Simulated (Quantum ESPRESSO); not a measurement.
# TePb (Fm-3m): from the cell to the phonon bands

Wanted: phonon bands, density of states and zone-centre response of TePb (Fm-3m).

Program: Quantum ESPRESSO 7.5. Level of theory: DFT LDA, scalar-relativistic, plane waves, GBRV ultrasoft pseudopotentials. Results are calculated unless marked as measured.

Experimental background.

For PbTe, rocksalt (melt-grown single-crystal fragment, about 42 um across, 125 K), “Correlated local dipoles in PbTe” (2017, arxiv:1709.02863) gives, by single-crystal x-ray diffraction: lattice constant a (cubic lattice constant a at 125 K) 6.4397 ± 0.0001 Å.

For PbTe, rock salt (bulk crystal, 300 K), “Lattice Properties of PbX (X = S, Se, Te): Experimental Studies and ab initio Calculations Including Spin-Orbit Effects” (2008, arxiv:0808.3152) quotes earlier work: infrared mode (TO at Gamma) 32 cm⁻¹ [soft, strongly temperature-dependent mode (18 cm-1 at 5 K); room-temperature value not …].

Most raw output is cut from this account.

## 1. The structure

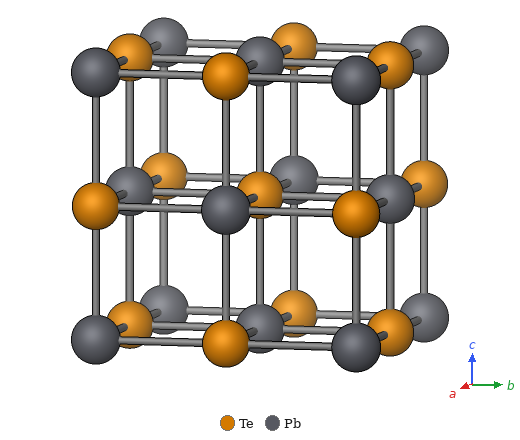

Start, viewed slightly off an axis; tellurium orange, lead dark grey. This picture shows the conventional cell, with its axes. Some periodic images of atoms are drawn too.

## 2. A probe with smearing

Before anything dear is run, a loose run with smearing shows whether this is a metal and how far the cell is from rest.

Input file probe.in:

```
 &control
    calculation='scf',
    prefix='x',
    outdir='./tmp',
    pseudo_dir='./pseudo',
    tprnfor=.true.,
    tstress=.true.,
    verbosity='high',
 /
 &system
    ibrav=2,
    celldm(1)=12.21141022,
    nat=2,
    ntyp=2,
    ecutwfc=40.0,
    ecutrho=240.0,
    occupations='smearing',
    smearing='gaussian',
    degauss=0.01,
 /
 &electrons
    conv_thr=1.0d-07,
    mixing_beta=0.7,
    electron_maxstep=100,
 /
ATOMIC_SPECIES
 Te    127.6000  Te.upf
 Pb    207.2000  Pb.upf
ATOMIC_POSITIONS crystal
 Te     0.500000000   0.500000000   0.500000000
 Pb     0.000000000   0.000000000   0.000000000
K_POINTS automatic
 6 6 6 0 0 0
```

Started as:

```
$ OMP_NUM_THREADS=1 mpirun -n 4 pw.x -nk 4 -in probe.in > probe.out
```

Run time: 3.4 s. Hardware: 4 MPI ranks of Arm Neoverse V1, shared host.

Numbers from this step:

```
volume per atom   : 33.73 Å³
pressure          : -1.832 GPa
gap on the k-mesh : 0.6235 eV
```

A gap of 0.62 eV opens on this mesh, so the crystal is taken as an insulator; the start stands at -1.8 GPa.

## 3. Relaxing the cell and atoms

The relaxation runs at a cutoff a fifth above that of the response, since stress converges more slowly with the basis than frequencies do. Forces and stress are brought to rest with tight thresholds.

Input file relax.in:

```
 &control
    calculation='vc-relax',
    prefix='x',
    outdir='./tmp',
    pseudo_dir='./pseudo',
    tprnfor=.true.,
    tstress=.true.,
    forc_conv_thr=2.0d-05,
    etot_conv_thr=1.0d-07,
    nstep=40,
 /
 &system
    ibrav=2,
    celldm(1)=12.21141022,
    nat=2,
    ntyp=2,
    ecutwfc=48,
    ecutrho=288.0,
    occupations='fixed',
    nbnd=12,
 /
 &electrons
    conv_thr=1.0d-11,
    mixing_beta=0.7,
    electron_maxstep=100,
 /
 &ions
 /
 &cell
    press_conv_thr=0.2,
 /
ATOMIC_SPECIES
 Te    127.6000  Te.upf
 Pb    207.2000  Pb.upf
ATOMIC_POSITIONS crystal
 Te     0.500000000   0.500000000   0.500000000
 Pb     0.000000000   0.000000000   0.000000000
K_POINTS automatic
 8 8 8 0 0 0
```

Started as:

```
$ OMP_NUM_THREADS=1 mpirun -n 4 pw.x -nk 4 -in relax.in > relax.out
```

Elapsed: 50 s, on 4 MPI ranks; 3.3 min of CPU time.

Relaxation path:

```
step  energy less that of the first step (eV)  largest force (eV/Å)  pressure (GPa)  volume (Å³)
   1                                   0.0000                0.0000           -1.87        67.46
   2                                  -0.0066                0.0000           -1.47        66.82
   3                                  -0.0135                0.0000           -0.84        65.86
   4                                  -0.0164                0.0000            0.05        64.65
   5                                  -0.0164                0.0000            0.00        64.72
   6                                  -0.0164                0.0000            0.00        64.72
   7                                  -0.0158                0.0000           -0.01        64.72
```

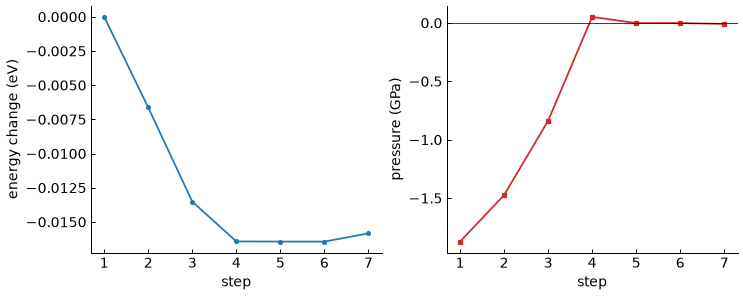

Energy and pressure along the relaxation.

```csv
"conventional cell, symmetrised",before,after,change
a (Å),6.462,6.373,-1.4 %
b (Å),6.462,6.373,-1.4 %
c (Å),6.462,6.373,-1.4 %
volume (Å³/atom),33.73,32.36,-4.1 %
```

Final coordinates:

```xyz
2
Lattice="-3.1866 0.0000 3.1866 0.0000 3.1866 3.1866 -3.1866 3.1866 0.0000" Properties=species:S:1:pos:R:3 pbc="T T T"
Te   -3.1866    3.1866    3.1866
Pb    0.0000    0.0000    0.0000
```

The last row of the table of steps is pw.x's closing run on a basis chosen anew for the final cell, so its energy can jump.

Numbers from this step:

- volume per atom: 32.36 Å³
- pressure: -0.009 GPa
- gap on the k-mesh: 0.5297 eV

The volume changes by -4.1 % from the cell with which this run began.

## 4. Ground state

Perturbation theory inherits every error of the wavefunctions, so the threshold is set near the limit of the arithmetic. With a gap, occupations are fixed, which also allows the response to an electric field.

Input file scf.in:

```
 &control
    calculation='scf',
    prefix='x',
    outdir='./tmp',
    pseudo_dir='./pseudo',
    tprnfor=.true.,
    tstress=.true.,
 /
 &system
    ibrav=2,
    celldm(1)=12.04355227,
    nat=2,
    ntyp=2,
    ecutwfc=40.0,
    ecutrho=240.0,
    occupations='fixed',
    nbnd=12,
 /
 &electrons
    conv_thr=1.0d-12,
    mixing_beta=0.7,
    electron_maxstep=100,
 /
ATOMIC_SPECIES
 Te    127.6000  Te.upf
 Pb    207.2000  Pb.upf
ATOMIC_POSITIONS crystal
 Te     0.500000000   0.500000000   0.500000000
 Pb     0.000000000   0.000000000   0.000000000
K_POINTS automatic
 8 8 8 0 0 0
```

Started as:

```
$ OMP_NUM_THREADS=1 mpirun -n 4 pw.x -nk 4 -in scf.in > scf.out
```

Wall time 9.3 s (4 MPI ranks); 37 s of CPU time.

This step gave:

```yaml
pressure: 0.02 GPa
gap_on_the_k_mesh: 0.5296 eV
```

The cell stands at 0.02 GPa, close enough for phonons.

## 5. Phonons on a q mesh

Linear response treats each wavevector in the unit cell, with no supercell; the 4×4×4 mesh fixes the range of the force constants to be had.

Input file ph.in:

```
phonons
 &inputph
    prefix='x',
    outdir='./tmp',
    fildyn='x.dyn',
    tr2_ph=1.0d-18,
    epsil=.true.,
    ldisp=.true.,
    nq1=4,
    nq2=4,
    nq3=4,
 /
```

Started as:

```
$ OMP_NUM_THREADS=1 mpirun -n 4 ph.x -nk 4 -in ph.in > ph.out
```

It took 49 min on 4 MPI ranks; 3.3 h of CPU time.

This step gave:

* miss of the charge sum rule: 0.06934 e
* largest acoustic frequency at the zone centre before the sum rule: -4.75 cm⁻¹
* highest optical zone-centre mode (no LO-TO term): 42.66 cm⁻¹
* lowest optical zone-centre mode: 42.66 cm⁻¹
* mean high-frequency dielectric constant: 36.66
* largest Born charge in size (third of the trace): 5.999 e
* lowest mode on the q mesh (acoustic ones at the zone centre apart): 22.32 cm⁻¹

Frequencies (cm⁻¹) at each irreducible wavevector; negative means imaginary. Frequencies by wavevector:

| q (fractions) | star | mode 1 | mode 2 | mode 3 | mode 4 | mode 5 | mode 6 |
| --- | --- | --- | --- | --- | --- | --- | --- |
| 0 0 0 | 1 | -4.75 | -4.75 | -4.75 | 42.66 | 42.66 | 42.66 |
| 0 0 0.25 | 8 | 40.45 | 40.45 | 57.72 | 93.35 | 93.35 | 121.1 |
| 0 0 -0.5 | 4 | 60.08 | 60.08 | 92.91 | 100.7 | 100.7 | 109.7 |
| 0 0.25 0.25 | 6 | 22.32 | 22.32 | 71.57 | 71.57 | 73.27 | 102.6 |
| 0 0.25 -0.5 | 24 | 43.68 | 45.97 | 60.55 | 91.01 | 96.42 | 104.5 |
| 0 0.25 -0.25 | 12 | 31.63 | 57 | 80.5 | 82.79 | 97.72 | 106.4 |
| 0 -0.5 -0.5 | 3 | 24.09 | 24.09 | 32.55 | 77.39 | 77.39 | 84.49 |
| 0.25 -0.5 -0.25 | 6 | 33.45 | 33.45 | 68.25 | 83.61 | 83.61 | 100.7 |

Born charge (rows field, columns displacement), before the sum rule (e), principal values of the symmetric part by kind of site:

| atom | atoms with these values | low | middle | high | mean |
| --- | --- | --- | --- | --- | --- |
| Te1 | 1 | -6.00 | -6.00 | -6.00 | -6.00 |
| Pb2 | 1 | 5.93 | 5.93 | 5.93 | 5.93 |

In full for Te1:

```
-6.00  0.00  0.00
 0.00 -6.00  0.00
 0.00  0.00 -6.00
```

High-frequency dielectric tensor:

```
36.66  0.00  0.00
 0.00 36.66  0.00
 0.00  0.00 36.66
```

The acoustic modes at Γ come out as far as 4.8 cm⁻¹ from zero, where they should vanish, a small numerical error; the Born charges miss their sum rule by 0.069 e, too much: mesh or cutoff is short for the field response.

## 6. Fourier transform to real space

The dynamical matrices of the mesh are Fourier-transformed to force constants in real space, after the long-range dipole part is taken out.

Input file q2r.in:

```
 &input
    fildyn='x.dyn',
    zasr='crystal',
    flfrc='x.fc',
 /
```

Started as:

```
$ q2r.x < q2r.in > q2r.out
```

Wall time 0.46 s (1 thread).

## 7. Interpolated phonon bands

From the force constants any wavevector is cheap; points of the mesh come back as solved, but for the sum rule and, in polar crystals, the LO-TO term at Γ; the rest is interpolation.

Input file matdyn.in:

```
 &input
    asr='crystal',
    flfrc='x.fc',
    flfrq='x.freq',
    flvec='x.modes',
    q_in_band_form=.true.,
    q_in_cryst_coord=.true.,
 /
8
  0.0000000   0.0000000   0.0000000  12  ! GAMMA
 -0.0000000   0.5000000   0.5000000  12  ! X
 -0.0000000   0.6250000   0.3750000   1  ! U
 -0.3750000   0.3750000   0.0000000  12  ! K
  0.0000000   0.0000000   0.0000000  12  ! GAMMA
  0.0000000   0.5000000  -0.0000000  12  ! L
 -0.2500000   0.5000000   0.2500000  12  ! W
 -0.0000000   0.5000000   0.5000000   1  ! X
```

Started as:

```
$ matdyn.x -in matdyn.in > matdyn.out
```

Run time: 0.47 s. Hardware: 1 thread.

Numbers from this step:

| Item | Value |
| --- | --- |
| lowest frequency on the path | 0 cm⁻¹ |

Matdyn.x, sum rule crystal. The phonon branches at the labelled points (cm⁻¹):

```
    point  branch 1  branch 2  branch 3  branch 4  branch 5  branch 6
        Γ         0         0         0        43        43       106
        X        24        24        33        77        77        84
        U        39        40        54        83        91       104
jump to K        39        40        54        83        91       104
        Γ         0         0         0        43        43       106
        L        60        60        93       101       101       110
        W        33        33        68        84        84       101
        X        24        24        33        77        77        84
```

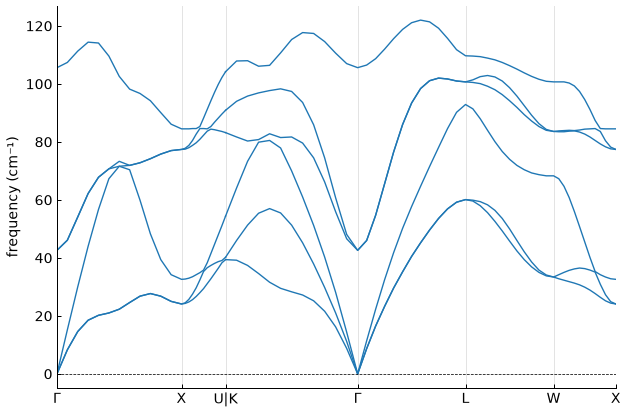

Phonon branches along the path.

All branches are real along the path.

## 8. Sums over the zone

Sums over the zone need many more wavevectors than were solved, so the interpolation is sampled on a dense mesh.

Input file matdyn.in:

```
 &input
    asr='crystal',
    flfrc='x.fc',
    dos=.true.,
    fldos='x.dos',
    nk1=12,
    nk2=12,
    nk3=12,
    deltaE=0.3,
 /
```

Started as:

```
$ matdyn.x -in matdyn.in > matdyn.out
```

Run time: 2.2 s. Hardware: 1 thread.

This step gave:

- share of modes beyond 3i cm⁻¹ on the dense interpolated mesh: 0
- zero-point energy per atom: 13.37 meV
- heat capacity at 300 K: 24.66 J/(mol atoms K)
- vibrational entropy at 300 K: 53.73 J/(mol atoms K)

The phonon density of states has structure finer than the step of the table below, so its rows give means over 5 cm⁻¹, whole bins alone (the curve runs from 0 to 121 cm⁻¹). Peaks (cm⁻¹: height): total 37.8: 0.109, 84.0: 0.129, 99.0: 0.133, 106.8: 0.0823; Pb 37.8: 0.0898, 69.6: 0.0419, 84.0: 0.0324; Te 37.2: 0.0198, 84.0: 0.0962, 99.0: 0.114, 106.8: 0.0736.

Tetrahedra. Table of phonon density of states by wavenumber; means over each step; values in 1/cm⁻¹/cell:

| wavenumber (cm⁻¹) | total | Pb | Te |
| --- | --- | --- | --- |
| 5 | 6.7e-5 | 4.4e-5 | 2.3e-5 |
| 10 | 2.6e-4 | 1.7e-4 | 8.1e-5 |
| 15 | 0.00139 | 9.9e-4 | 4.0e-4 |
| 20 | 0.00475 | 0.00352 | 0.00122 |
| 25 | 0.0184 | 0.0141 | 0.00430 |
| 30 | 0.0516 | 0.0405 | 0.0111 |
| 35 | 0.0891 | 0.0718 | 0.0174 |
| 40 | 0.0879 | 0.0731 | 0.0148 |
| 45 | 0.0636 | 0.0544 | 0.00924 |
| 50 | 0.0587 | 0.0515 | 0.00720 |
| 55 | 0.0583 | 0.0518 | 0.00652 |
| 60 | 0.0304 | 0.0239 | 0.00651 |
| 65 | 0.0354 | 0.0257 | 0.00976 |
| 70 | 0.0518 | 0.0364 | 0.0154 |
| 75 | 0.0528 | 0.0306 | 0.0222 |
| 80 | 0.0599 | 0.0217 | 0.0381 |
| 85 | 0.105 | 0.0265 | 0.0783 |
| 90 | 0.0795 | 0.0173 | 0.0622 |
| 95 | 0.0930 | 0.0172 | 0.0758 |
| 100 | 0.109 | 0.0153 | 0.0940 |
| 105 | 0.0645 | 0.00697 | 0.0575 |
| 110 | 0.0468 | 0.00662 | 0.0401 |
| 115 | 0.0307 | 0.00780 | 0.0229 |

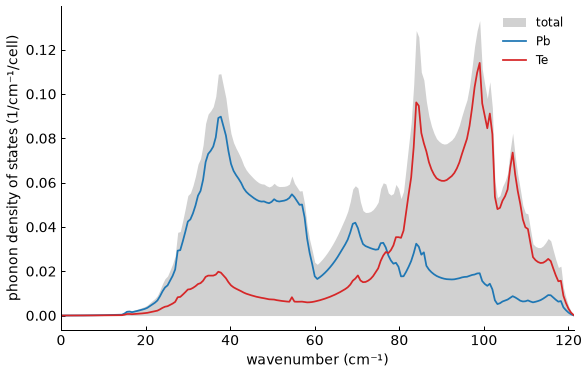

Phonon density of states, plotted against wavenumber.

Harmonic thermodynamic functions per atom, summed over the density of states scaled to three modes an atom; melting is ignored. Thermodynamic functions:

```
T (K)  F_vib (meV/atom)  S (J/mol-atom/K)  C_V (J/mol-atom/K)
    0             13.37                 0                   0
   50              10.8             13.23               17.46
  100              0.01             27.39               22.62
  200            -37.75             43.78               24.32
  300            -88.62             53.73               24.66
  400            -148.2             60.84               24.79
  500            -214.2             66.38               24.84
  600            -285.4             70.91               24.87
  700            -360.9             74.75               24.89
  800            -440.2             78.07                24.9
  900            -522.6                81               24.91
 1000              -608             83.63               24.92
```

At 300 K the heat capacity has reached 99 % of the Dulong-Petit value.

## 9. Modes with the sum rule

A rigid shift of the crystal must cost nothing, but grids and finite bases break this; the acoustic sum rule is imposed before the matrix is diagonalised again. With Born charges the intensities follow, and the static dielectric tensor.

Input file dynmat.in:

```
 &input
    fildyn='x.dyn1',
    asr='simple',
    fileig='dynmat.eig',
    lperm=.true.,
 /
```

Started as:

```
$ dynmat.x -in dynmat.in > dynmat.out
```

It took 0.45 s on 1 thread.

Numbers from this step:

| Item | Value |
| --- | --- |
| highest optical zone-centre mode (no LO-TO term) | 42.91 cm⁻¹ |
| lowest optical zone-centre mode | 42.91 cm⁻¹ |
| mean static dielectric constant | 222.7 |

Unit eigenvectors of the mass-weighted matrix after the sum rule; no LO-TO term. The modes at Γ (shares of kinetic energy by element, %):

```csv
mode,frequency (cm⁻¹),symmetry,Te %,Pb %
1,0.0,acoustic,38,62
2,0.0,acoustic,38,62
3,0.0,acoustic,38,62
4,42.9,T1u,62,38
5,42.9,T1u,62,38
6,42.9,T1u,62,38
```

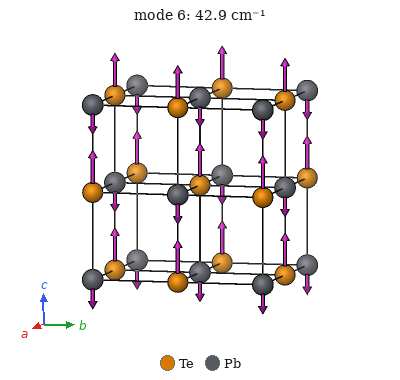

Displacement patterns of mode 6 at Γ; arrows are exaggerated. Some periodic images of atoms are drawn too.

Degenerate modes summed, no LO-TO term. Lines of the infrared spectrum (strongest = 100):

```
position (cm⁻¹)  lines merged  label  IR intensity, relative
             43             3    T1u                     100
```

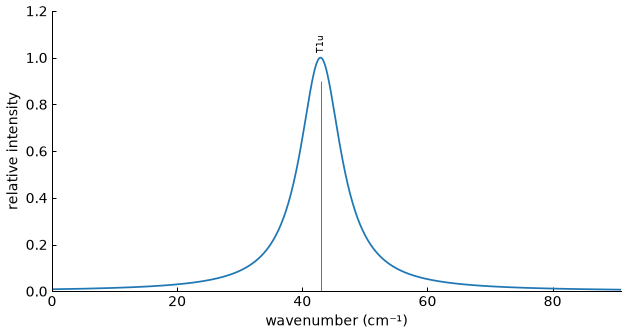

The infrared spectrum, broadened with Lorentzians of width 8 cm⁻¹; bars mark the lines.

Static dielectric tensor (ions relaxed, fixed cell):

```
222.7   0.0   0.0
  0.0 222.7   0.0
  0.0   0.0 222.7
```

The rule moves no optical mode by more than 0.3 cm⁻¹.

## 10. Sum rules set otherwise: a sum rule for molecules or wires on a crystal

This rule also removes rotations, which suits molecules and not a crystal; it is tried to see the harm.

Input file dynmat.in:

```
 &input
    fildyn='x.dyn1',
    asr='zero-dim',
    fileig='dynmat.eig',
    lperm=.true.,
 /
```

Started as:

```
$ dynmat.x -in dynmat.in > dynmat.out
```

It took 0.45 s on 1 thread.

The program raised no error, yet the settings are not those of a careful run.

The fault: a sum rule for molecules or wires on a crystal; 2 optical modes are projected out to zero frequency, as if they were rotations, and the static dielectric tensor is spoilt.

For a crystal the rule has to be 'simple' or 'crystal'.

Zone-centre frequencies as printed; negative means imaginary. Modes:

```
mode  frequency (cm⁻¹)
   1                 0
   2                 0
   3                 0
   4                 0
   5                 0
   6             42.63
```

## 11. The LO-TO splitting (1 0 0)

A longitudinal polar mode sets up a macroscopic field that stiffens it; the term hangs on the direction from which q goes to zero.

Input file dynmat.in:

```
 &input
    fildyn='x.dyn1',
    asr='simple',
    fileig='dynmat.eig',
    q(1)=1.0,
    q(2)=0.0,
    q(3)=0.0,
 /
```

Started as:

```
$ dynmat.x -in dynmat.in > dynmat.out
```

Wall time 0.45 s (1 thread).

Read from the output:

```yaml
highest_mode_moved_by_the_lo_to_term: 105.8 cm⁻¹
```

Zone-centre frequencies as printed; negative means imaginary. Modes:

| mode | frequency (cm⁻¹) |
| --- | --- |
| 1 | 0 |
| 2 | 0 |
| 3 | 0 |
| 4 | 42.91 |
| 5 | 42.91 |
| 6 | 105.8 |

The field moves one mode, from 43 to 106 cm⁻¹; the others stay.

## 12. The dispersion under another sum rule (asr no)

The sum rule corrects the force constants themselves, so it can shift branches at any wavevector, low ones most.

Input file matdyn.in:

```
 &input
    asr='no',
    flfrc='x.fc',
    flfrq='x.freq',
    flvec='x.modes',
    q_in_band_form=.true.,
    q_in_cryst_coord=.true.,
 /
8
  0.0000000   0.0000000   0.0000000   8  ! GAMMA
 -0.0000000   0.5000000   0.5000000   8  ! X
 -0.0000000   0.6250000   0.3750000   1  ! U
 -0.3750000   0.3750000   0.0000000   8  ! K
  0.0000000   0.0000000   0.0000000   8  ! GAMMA
  0.0000000   0.5000000  -0.0000000   8  ! L
 -0.2500000   0.5000000   0.2500000   8  ! W
 -0.0000000   0.5000000   0.5000000   1  ! X
```

Started as:

```
$ matdyn.x -in matdyn.in > matdyn.out
```

Run time: 0.46 s. Hardware: 1 thread.

This step gave:

```yaml
lowest_frequency_on_the_path: -4.747 cm⁻¹
```

Matdyn.x, sum rule no. Phonon branches along the path, in cm⁻¹:

| point | branch 1 | branch 2 | branch 3 | branch 4 | branch 5 | branch 6 |
| --- | --- | --- | --- | --- | --- | --- |
| Γ | -5 | -5 | -5 | 43 | 43 | 106 |
| X | 24 | 24 | 33 | 77 | 77 | 84 |
| U | 39 | 40 | 54 | 83 | 91 | 104 |
| jump to K | 39 | 40 | 54 | 83 | 91 | 104 |
| Γ | -5 | -5 | -5 | 43 | 43 | 106 |
| L | 60 | 60 | 93 | 101 | 101 | 110 |
| W | 33 | 33 | 68 | 84 | 84 | 101 |
| X | 24 | 24 | 33 | 77 | 77 | 84 |

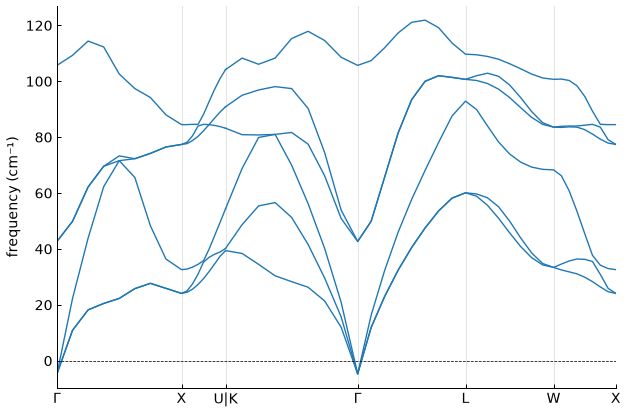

Phonon branches along the path.

At the labelled points the branches move by no more than 4.8 cm⁻¹.

## 13. Outcome

```
space group after relaxation                                                            : Fm-3m
volume per atom                                                                         : 32.4 Å³
gap on the k-mesh                                                                       : 0.530 eV
highest optical zone-centre mode (no LO-TO term)                                        : 42.9 cm⁻¹
highest mode moved by the LO-TO term (probably not converged in the k mesh)             : 105.8 cm⁻¹
mean high-frequency dielectric constant (probably not converged in the k mesh)          : 36.7
largest Born charge in size (third of the trace) (probably not converged in the k mesh) : 6.00 e
mean static dielectric constant (probably not converged in the k mesh)                  : 222.7
q mesh                                                                                  : 4×4×4
lowest mode on the q mesh (acoustic ones at the zone centre apart)                      : 22.3 cm⁻¹
zero-point energy per atom                                                              : 13.4 meV
heat capacity at 300 K                                                                  : 24.7 J/(mol atoms K)
vibrational entropy at 300 K                                                            : 53.7 J/(mol atoms K)
imaginary modes on the q mesh                                                           : none
```

What this shows: TePb (Fm-3m) is dynamically stable on the 4×4×4 mesh; its spectrum reaches 122 cm⁻¹. At the LDA level the optical modes of TePb (Fm-3m) at the zone centre (no LO-TO term) lie at 43 cm⁻¹. Along the directions run, the highest mode that the macroscopic field moves lies at 106 cm⁻¹. Lattice motion raises the mean dielectric constant from 36.66 to 222.7. The Born charges miss their sum rule by 0.069 e, a sign that the k mesh or the cutoff is short for the field response. ε∞, the Born charges and what follows from them are probably not converged in the k mesh. The Lyddane-Sachs-Teller relation holds: (ωLO/ωTO)² is 6.07 and ε₀/ε∞ is 6.07. These are harmonic frequencies at zero temperature: anharmonic shifts and linewidths and thermal expansion are left out. Spin-orbit coupling is left out, which can matter for the heavy elements here.

Calculation against experiment:

| quantity | measured | LDA GBRV ultrasoft, Quantum ESPRESSO |
| --- | --- | --- |
| lattice constant a (Å) | 6.4397 | 6.373 (-1.0 %) |
| infrared mode, TO at Gamma (cm⁻¹) | 32 | 43 (+34.1 %) |

Measured values from arxiv:1709.02863 (2017) and arxiv:0808.3152 (2008).

Verdict: The lattice constant a is off by -1.0 %: fair agreement. The infrared mode is off by +34.1 %: a clear miss. The grades are ours: good and fair within 0.7 and 1.5 % for the lattice constant a and 3 and 7 % for the infrared mode. Zero-point motion and thermal expansion (measured at up to 300 K) are not in the computed lattice constants and infrared mode. Limits of convergence are named above.

[Host names and launcher messages were left out of these logs when they were recorded.]

[Logs are printed without paths, hosts, clocks, repeated set-up lines and the standing remarks that a program may print on its own settings, such as how far it seeks lower states.]

[Hosts, paths, dates, database ids (printed as entryN), source tags and the programs' standing remarks are cut or masked in the printed files.]
